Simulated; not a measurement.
# Reflectivity of MgTe

MgTe (space group P6₃mc, No. 186); a = 4.520 Å and c = 7.330 Å. The program computed the response with PBE, for independent particles, on a mesh of 9 × 9 × 4 k-points, with Gaussian lines of 0.17 eV full width. The curve follows from the dielectric function for the field along the optic axis.

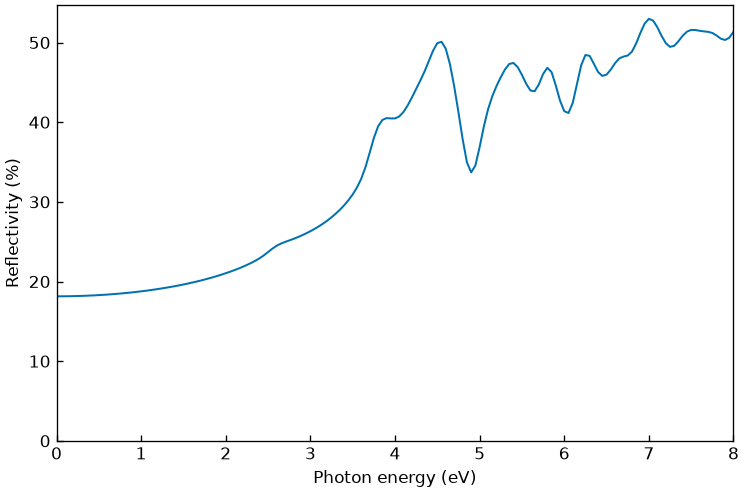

At normal incidence a surface in air reflects 21.0 % of light of 2.0 eV.

Small bumps, above all near the onset, can be left over from the k-mesh. The attraction between electron and hole is left out; it would move strength to lower energies. Local fields are left out too. PBE as a rule gives too small a gap, while the missing spin–orbit coupling, sizeable for Te, as a rule widens it.

Cost of the run (SCF and optical response, PBE, MgTe, 4 atoms, k-mesh 6×6×3, cutoff 420 eV, dense mesh 9×9×4): 64 s of wall time on 4 threads of AMD EPYC 7R13 (Zen 3), shared host.
